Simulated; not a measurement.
Single-point calculation, with input and output: Ti$_{3}$O$_{4}$ (part 1 of 3)

Ti$_{3}$O$_{4}$ (14 atoms in the cell), computed with DFT PBE+U, scalar-relativistic, plane waves, PAW, Ueff = 3 eV on Ti d, spin-polarised.

The structure derives from a Materials Project entry. Figures and captions count atoms from 1; the log counts them from 0 in places.

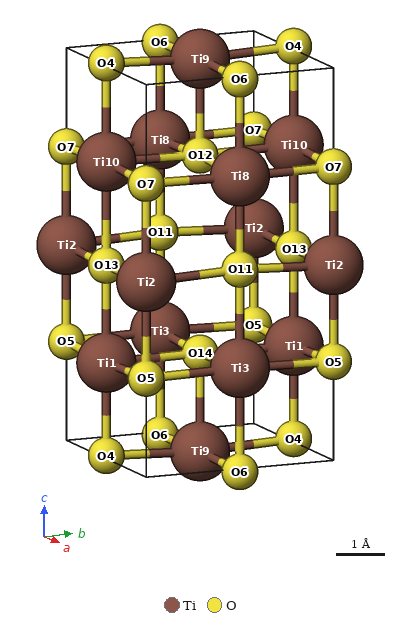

**Figure 1.** The structure as given in the input (ball-and-stick view of the cell of the calculation, seen slightly off an axis; atoms are numbered from 1 in the order of the input).

The input:
```yaml
crystal:
  lattice:
    - [4.1742447533, 1.5466e-06, 0.0]
    - [-1.6008e-06, 4.3205603429, -1.0e-10]
    - [0.0, 2.0e-10, 8.462529416]
  atoms:
    - { symbol: Ti, position: [0.5, 0.0, 0.2447726483], spin: 1.0 }
    - { symbol: Ti, position: [0.0, 0.0, 0.4975761177], spin: 1.0 }
    - { symbol: Ti, position: [0.0, 0.5, 0.2568832398], spin: -1.0 }
    - { symbol: O, position: [0.5, 0.0, 0.0081327132] }
    - { symbol: O, position: [0.0, 0.0, 0.2518766409] }
    - { symbol: O, position: [0.0, 0.5, -0.0073568575] }
    - { symbol: O, position: [0.0, 0.0, 0.7481154979] }
    - { symbol: Ti, position: [1.0, 0.5, 0.7447726483], spin: -1.0 }
    - { symbol: Ti, position: [0.5, 0.5, 0.9975761177], spin: -1.0 }
    - { symbol: Ti, position: [0.5, 1.0, 0.7568832398], spin: 1.0 }
    - { symbol: O, position: [1.0, 0.5, 0.5081327132] }
    - { symbol: O, position: [0.5, 0.5, 0.7518766409] }
    - { symbol: O, position: [0.5, 1.0, 0.4926431425] }
    - { symbol: O, position: [0.5, 0.5, 1.2481154979] }
basis:
  ecutwfc: 420
  ecutrho_ratio: 4
kpoints:
  mp_grid: { grid: [4, 3, 2] }
hamiltonian:
  xc: pbe
  hubbard: { sites: [{ species: Ti, l: d, u_eff: 3.0 }] }
scf:
  occupations: { method: gaussian, width: 0.05 }
output:
  forces: true
  stress: true
  eigenvalues: true
  populations: true
  hubbard: { sites: [{ species: Ti, l: d }] }
magnetization:
  spin_polarized: true
```

Run on 4 threads of Intel Xeon (Granite Rapids), 32 GiB of memory available, shared host.

Launched with:
```bash
dft run input.yaml --threads 4 --pin off --max-ram 10240MiB --backend cpu --events-out ev --progress --plain --runs-dir out
```

The program's output:
```
Ti: projections on atomic orbitals take those of the free atom [Ne] 3s2 3p6 3d2 4s2, of charge +0.00 (hamiltonian.pseudopotentials.projection_atoms); the dataset's partial waves leave at most 4.1e-7 of an orbital's norm unspanned inside its sphere
O: projections on atomic orbitals take those of the free atom [He] 2s2 2p4, of charge +0.00 (hamiltonian.pseudopotentials.projection_atoms); the dataset's partial waves leave at most 1.9e-8 of an orbital's norm unspanned inside its sphere
Engine: dft, x86_64-unknown-linux-gnu
Pseudopotentials: kind: paw
Pseudopotential: Ti, paw, valence charge 12, recommended cutoff 420 eV (normal), Ti.paw
Pseudopotential: O, paw, valence charge 6, recommended cutoff 420 eV (normal), O.paw
Functional definition: PBE
  parameter kappa = 0.804
  parameter beta = 0.06672455060314922
  exchange = pbe_x(kappa = kappa, mu = beta*pi^2/3)
  correlation = pbe_c(beta = beta)
Crystal: 14 atoms, lattice volume = 152.622 Å³
Basis set: ecut = 420 eV, 2947 PW (Γ), exchange–correlation on 60×60×120 points (8 copies of the dense FFT grid, shifted against one another)
Bands: 77, of which v1, the nominal top of the filled ones, is band 60 counted from 1 (59 counted from 0)
Symmetry: 4 space group operations
Space group: Pmm2 (ITA 25), of the structure as read, at distance tolerance 5.3e-5 Å
Magnetic group: BNS 25.65 (UNI 163), of the structure as read, at distance tolerance 5.3e-5 Å
k-points: 12 of 24
Non-local potential: Ti, projectors of the file, l = 0: 3, l = 1: 2, l = 2: 3, l = 3: 1
Non-local potential: O, projectors of the file, l = 0: 2, l = 1: 2, l = 2: 1
PAW form: soft (Blöchl's): semilocal exchange-correlation on the pseudo side does not see the compensation charge
PAW one-centre angular grid: Ti, 590 points (default); XC on 64 Gauss nodes
PAW one-centre angular grid: O, 110 points (default); XC on 64 Gauss nodes
Initial density: superposition of atomic densities (chi_scale 0.1, normalization cell, long waves kept (reshape's long-wave potential 0.01 eV rms))
Starting moments: Σ|m| = 6 μB on 6 of 14 sites
Starting magnetic order: antiferromagnet; a translation exchanges its spin sublattices: spin-degenerate at every k-point
Initial wavefunctions: pseudopotential atomic-orbital guess
Functional: x = pbe(κ = 0.804, μ = 0.2195149727645171), c = pbe(β = 0.06672455060314922)
SCF iter   1: F=—  HF=-19538.265713 eV  |F-HF|=—  |Δ(HF+E_count)|=         —  Δρ=3.55e-2 (↑3.55e-2 ↓3.55e-2)  dr2=4.97e0  dr2_m=4.71e-1  M=0.000 μB ∫|m|=5.365 μB  β_m=0.30  ethr=3.10e-3  ⟨swp⟩=5.6  Hψ=3505  notcnv=0  defer=5
preconditioner: auto → Kerker (q_TF=auto, 2.621 Å⁻¹)  [metal: Δε(μ)=0.020 eV  Ē_g=9.411 eV  σ=0.050 eV  W_gap=0.22  n_scr=46 (ndim 8)  ℏωp=25.5 eV  f_vac=0.001  D(μ)=11.79/eV (n_scr^D=146)]
spin=Collinear: Kerker preconditioning applied to the charge; magnetization (m = ρ↑ − ρ↓) channel mixes plain (no charge-response kernel on spin).
SCF iter   2: F=—  HF=-19538.771114 eV  |F-HF|=—  |Δ(HF+E_count)|=   5.05e-1  Δρ=2.48e-2 (↑2.48e-2 ↓2.48e-2)  dr2=2.27e0  dr2_m=2.82e-1  M=0.000 μB ∫|m|=5.434 μB  β_m=0.30  ethr=3.10e-3  ⟨swp⟩=2.0  Hψ=1152  notcnv=0  defer=116
SCF iter   3: F=—  HF=-19539.279217 eV  |F-HF|=—  |Δ(HF+E_count)|=   5.08e-1  Δρ=1.69e-2 (↑1.69e-2 ↓1.69e-2)  dr2=1.05e0  dr2_m=1.95e-1  M=0.000 μB ∫|m|=5.659 μB  β_m=0.30  ethr=1.89e-3  ⟨swp⟩=2.2  Hψ=1143  notcnv=0  defer=116
SCF iter   4: F=—  HF=-19539.661284 eV  |F-HF|=—  |Δ(HF+E_count)|=   3.82e-1  Δρ=1.18e-2 (↑1.18e-2 ↓1.18e-2)  dr2=4.37e-1  dr2_m=1.29e-1  M=0.000 μB ∫|m|=5.825 μB  β_m=0.30  ethr=8.74e-4  ⟨swp⟩=2.1  Hψ=1138  notcnv=0  defer=129
SCF iter   5: F=—  HF=-19539.902933 eV  |F-HF|=—  |Δ(HF+E_count)|=   2.42e-1  Δρ=9.46e-3 (↑9.46e-3 ↓9.46e-3)  dr2=1.62e-1  dr2_m=9.51e-2  M=0.000 μB ∫|m|=6.008 μB  β_m=0.30  ethr=3.65e-4  ⟨swp⟩=2.3  Hψ=1233  notcnv=0  defer=129
SCF iter   6: F=—  HF=-19540.167787 eV  |F-HF|=—  |Δ(HF+E_count)|=   2.65e-1  Δρ=1.01e-2 (↑1.01e-2 ↓1.01e-2)  dr2=1.66e-1  dr2_m=1.10e-1  M=0.000 μB ∫|m|=6.251 μB  β_m=0.30  ethr=1.35e-4  ⟨swp⟩=2.3  Hψ=1048  notcnv=0  defer=128
SCF iter   7: F=—  HF=-19540.435864 eV  |F-HF|=—  |Δ(HF+E_count)|=   2.68e-1  Δρ=1.15e-2 (↑1.15e-2 ↓1.15e-2)  dr2=4.14e-1  dr2_m=1.11e-1  M=0.000 μB ∫|m|=6.424 μB  β_m=0.30  ethr=1.35e-4  ⟨swp⟩=2.7  Hψ=1646  notcnv=0  defer=125
SCF iter   8: F=—  HF=-19540.617785 eV  |F-HF|=—  |Δ(HF+E_count)|=   1.82e-1  Δρ=8.04e-3 (↑8.04e-3 ↓8.04e-3)  dr2=7.61e-2  dr2_m=7.49e-2  M=0.000 μB ∫|m|=6.581 μB  β_m=1.00  ethr=1.35e-4  ⟨swp⟩=2.4  Hψ=1159  notcnv=0  defer=125
SCF iter   9: F=—  HF=-19540.799244 eV  |F-HF|=—  |Δ(HF+E_count)|=   1.81e-1  Δρ=4.31e-3 (↑4.31e-3 ↓4.31e-3)  dr2=6.40e-2  dr2_m=1.36e-2  M=0.000 μB ∫|m|=6.745 μB  β_m=0.30  ethr=6.34e-5  ⟨swp⟩=2.3  Hψ=1762  notcnv=0  defer=131
SCF iter  10: F=—  HF=-19540.884954 eV  |F-HF|=—  |Δ(HF+E_count)|=   8.57e-2  Δρ=3.03e-3 (↑3.03e-3 ↓3.03e-3)  dr2=1.83e-2  dr2_m=9.10e-3  M=0.000 μB ∫|m|=6.807 μB  β_m=1.00  ethr=5.34e-5  ⟨swp⟩=2.2  Hψ=1053  notcnv=0  defer=132
SCF iter  11: F=—  HF=-19540.953094 eV  |F-HF|=—  |Δ(HF+E_count)|=   6.81e-2  Δρ=2.05e-3 (↑2.05e-3 ↓2.05e-3)  dr2=1.80e-2  dr2_m=2.21e-3  M=0.000 μB ∫|m|=6.887 μB  β_m=1.00  ethr=1.53e-5  ⟨swp⟩=2.0  Hψ=1496  notcnv=0  defer=132
SCF iter  12: F=—  HF=-19541.000566 eV  |F-HF|=—  |Δ(HF+E_count)|=   4.75e-2  Δρ=1.88e-3 (↑1.88e-3 ↓1.88e-3)  dr2=2.42e-2  dr2_m=1.19e-3  M=0.000 μB ∫|m|=6.932 μB  β_m=0.30  ethr=1.50e-5  ⟨swp⟩=1.3  Hψ=1201  notcnv=0  defer=132
Mixer restart at iter 12: flushing history
spin-set hold released at iteration 12 (site moments contracting): the magnetisation degrees of freedom join the quasi-Newton model from the next iteration; the mixer history was flushed
SCF iter  13: F=—  HF=-19541.028759 eV  |F-HF|=—  |Δ(HF+E_count)|=   2.82e-2  Δρ=1.54e-3 (↑1.54e-3 ↓1.54e-3)  dr2=1.16e-2  dr2_m=1.45e-3  M=0.000 μB ∫|m|=6.960 μB  β_m=0.65  ethr=1.50e-5  ⟨swp⟩=2.1  Hψ=1111  notcnv=0  defer=132
SCF iter  14: F=—  HF=-19541.067407 eV  |F-HF|=—  |Δ(HF+E_count)|=   3.86e-2  Δρ=6.41e-4 (↑6.41e-4 ↓6.41e-4)  dr2=1.73e-3  dr2_m=2.09e-4  M=0.000 μB ∫|m|=7.010 μB  β_m=0.66  ethr=9.67e-6  ⟨swp⟩=2.3  Hψ=1598  notcnv=0  defer=132
SCF iter  15: F=—  HF=-19541.067569 eV  |F-HF|=—  |Δ(HF+E_count)|=   1.61e-4  Δρ=2.61e-4 (↑2.61e-4 ↓2.61e-4)  dr2=3.65e-4  dr2_m=2.86e-5  M=0.000 μB ∫|m|=7.016 μB  β_m=0.83  ethr=1.44e-6  ⟨swp⟩=2.2  Hψ=1709  notcnv=0  defer=127
SCF iter  16: F=—  HF=-19541.067633 eV  |F-HF|=—  |Δ(HF+E_count)|=   6.39e-5  Δρ=1.13e-4 (↑1.13e-4 ↓1.13e-4)  dr2=8.60e-5  dr2_m=3.73e-6  M=0.000 μB ∫|m|=7.014 μB  β_m=0.87  ethr=3.04e-7  ⟨swp⟩=2.0  Hψ=1093  notcnv=0  defer=127
SCF iter  17: F=—  HF=-19541.067635 eV  |F-HF|=—  |Δ(HF+E_count)|=   1.92e-6  Δρ=6.27e-5 (↑6.27e-5 ↓6.27e-5)  dr2=2.72e-5  dr2_m=6.06e-7  M=0.000 μB ∫|m|=7.013 μB  β_m=0.90  ethr=7.16e-8  ⟨swp⟩=2.0  Hψ=1477  notcnv=0  defer=127
SCF iter  18: F=—  HF=-19541.067634 eV  |F-HF|=—  |Δ(HF+E_count)|=   6.83e-8  Δρ=3.22e-5 (↑3.22e-5 ↓3.22e-5)  dr2=7.47e-6  dr2_m=1.99e-7  M=0.000 μB ∫|m|=7.014 μB  β_m=0.93  ethr=2.27e-8  ⟨swp⟩=2.1  Hψ=1225  notcnv=0  defer=127
SCF iter  19: F=—  HF=-19541.067635 eV  |F-HF|=—  |Δ(HF+E_count)|=   4.30e-7  Δρ=1.25e-5 (↑1.25e-5 ↓1.25e-5)  dr2=1.16e-6  dr2_m=7.81e-8  M=0.000 μB ∫|m|=7.013 μB  β_m=0.96  ethr=6.23e-9  ⟨swp⟩=2.0  Hψ=1160  notcnv=0  defer=127
SCF iter  20: F=—  HF=-19541.067635 eV  |F-HF|=—  |Δ(HF+E_count)|=   4.24e-7  Δρ=6.56e-6 (↑6.56e-6 ↓6.56e-6)  dr2=2.44e-7  dr2_m=8.54e-9  M=0.000 μB ∫|m|=7.014 μB  β_m=0.98  ethr=9.66e-10  ⟨swp⟩=2.0  Hψ=1469  notcnv=0  defer=127
SCF iter  21: F=—  HF=-19541.067635 eV  |F-HF|=—  |Δ(HF+E_count)|=   7.78e-8  Δρ=4.07e-6 (↑4.07e-6 ↓4.07e-6)  dr2=1.01e-7  dr2_m=2.11e-9  M=0.000 μB ∫|m|=7.014 μB  β_m=0.89  ethr=2.04e-10  ⟨swp⟩=2.0  Hψ=1456  notcnv=0  defer=127
SCF iter  22: F=-19541.067635 eV  HF=-19541.067635 eV  |F-HF|=7.92e-9  |Δ(HF+E_count)|=   7.12e-9  Δρ=1.84e-6 (↑1.84e-6 ↓1.84e-6)  dr2=1.67e-8  dr2_m=1.53e-9  M=0.000 μB ∫|m|=7.014 μB  ethr=8.33e-11  ⟨swp⟩=12.6  Hψ=4075  notcnv=0
SCF 1 converged in 22 iterations: F = -19541.067635 eV  dr2 = 1.67e-8
  greatest PAW one-centre occupation: 0.999 electrons in one spin orbital (limit 2), on the Ti atom at site 7 (counted from 0), in its partial waves of l = 0
Initial density: read from a saved state, or passed on in memory by an earlier SCF of this step, an earlier step, the calling program or the single point that the run made first
Starting moments: Σ|m| = 6 μB on 6 of 14 sites; this step starts from the density that it was given
Initial wavefunctions: those read from a saved state, or passed on in memory by an earlier step or the calling program
the translation (0.5, 0.5, 0.5) carries every atom to within crystal.symmetry.tolerance of an atom of its element with the starting moment reversed, but both spin channels are solved: the run starts from a saved state that isn't shown to keep it, or this solve from the single point that its walk made first
iter 1 solved again at ethr=1.39e-11 eV; its pass at ethr=8.33e-7 eV (dr2=1.67e-8 eV) is discarded
SCF iter   1: F=—  HF=-19541.067635 eV  |F-HF|=—  |Δ(HF+E_count)|=         —  Δρ=1.84e-6 (↑1.84e-6 ↓1.84e-6)  dr2=1.67e-8  dr2_m=1.53e-9  M=0.000 μB ∫|m|=7.014 μB  ethr=1.39e-11  ⟨swp⟩=1.0  Hψ=7478  notcnv=0
preconditioner: auto → Resta (q_TF=auto, 2.621 Å⁻¹)  ε∞=7.1  [insulator: Δε(μ)=0.095 eV  Ē_g=10.291 eV  σ=0.050 eV  W_gap=0.50  n_scr=46 (ndim 8)  ℏωp=25.5 eV  f_vac=0.027  D(μ)=2.04/eV (n_scr^D=8)  ε∞_Penn≈7.1]
spin=Collinear: Resta preconditioning applied to the charge; magnetization (m = ρ↑ − ρ↓) channel mixes plain (no charge-response kernel on spin).
SCF iter   2: F=—  HF=-19541.067794 eV  |F-HF|=—  |Δ(HF+E_count)|=   1.58e-4  Δρ=2.08e-4 (↑2.06e-4 ↓2.08e-4)  dr2=3.97e-4  dr2_m=1.49e-5  M=-0.048 μB ∫|m|=7.014 μB  ethr=8.33e-7  ⟨swp⟩=1.0  Hψ=6353  notcnv=0
SCF iter   3: F=—  HF=-19541.067944 eV  |F-HF|=—  |Δ(HF+E_count)|=   1.51e-4  Δρ=6.68e-5 (↑6.48e-5 ↓6.68e-5)  dr2=2.48e-5  dr2_m=7.81e-7  M=-0.112 μB ∫|m|=7.020 μB  ethr=3.85e-7  ⟨swp⟩=1.0  Hψ=4434  notcnv=0
SCF iter   4: F=—  HF=-19541.067941 eV  |F-HF|=—  |Δ(HF+E_count)|=   3.62e-6  Δρ=9.21e-6 (↑9.21e-6 ↓8.11e-6)  dr2=6.87e-7  dr2_m=3.74e-8  M=-0.110 μB ∫|m|=7.020 μB  ethr=2.42e-8  ⟨swp⟩=1.0  Hψ=4364  notcnv=0
SCF iter   5: F=—  HF=-19541.067941 eV  |F-HF|=—  |Δ(HF+E_count)|=   1.20e-7  Δρ=3.38e-6 (↑3.38e-6 ↓3.27e-6)  dr2=1.20e-7  dr2_m=3.20e-9  M=-0.109 μB ∫|m|=7.020 μB  ethr=6.66e-10  ⟨swp⟩=1.0  Hψ=5113  notcnv=0
SCF iter   6: F=-19541.067941 eV  HF=-19541.067941 eV  |F-HF|=1.44e-8  |Δ(HF+E_count)|=   2.11e-8  Δρ=1.29e-6 (↑1.14e-6 ↓1.29e-6)  dr2=1.58e-8  dr2_m=4.36e-10  M=-0.108 μB ∫|m|=7.020 μB  ethr=8.33e-11  ⟨swp⟩=1.0  Hψ=4569  notcnv=0
SCF iter   7: F=-19541.067941 eV  HF=-19541.067941 eV  |F-HF|=1.45e-8  |Δ(HF+E_count)|=  2.91e-11  Δρ=1.30e-6 (↑1.14e-6 ↓1.30e-6)  dr2=1.58e-8  dr2_m=4.37e-10  M=-0.108 μB ∫|m|=7.020 μB  ethr=1.31e-11  ⟨swp⟩=1.0  Hψ=5493  notcnv=0
SCF 2 converged in 7 iterations: F = -19541.067941 eV  dr2 = 1.58e-8
an SCF along what the orbitals of the run's state read of its open shells (or to have them read: on a GPU, or by another smearing), with the run's symmetry operations kept and the antiferromagnet's anti-translation given up, reached no lower state that the run goes on to. This is no proof of a minimum
Symmetry: 2 space group operations
k-points: 12 of 24 (time reversal used)
the translation (0.5, 0.5, 0.5) carries every atom to within crystal.symmetry.tolerance of an atom of its element with the starting moment reversed, but both spin channels are solved: the run starts from a saved state that isn't shown to keep it, or this solve from the single point that its walk made first
iter 1 solved again at ethr=1.39e-11 eV; its pass at ethr=8.33e-7 eV (dr2=1.67e-8 eV) is discarded
```

The PBE+U single point behind this (14 atoms in its input) took 72 s of wall time on 4 threads of Intel Xeon 6975P-C (Granite Rapids). The machine was shared, so the time is rough. The program was a development build.
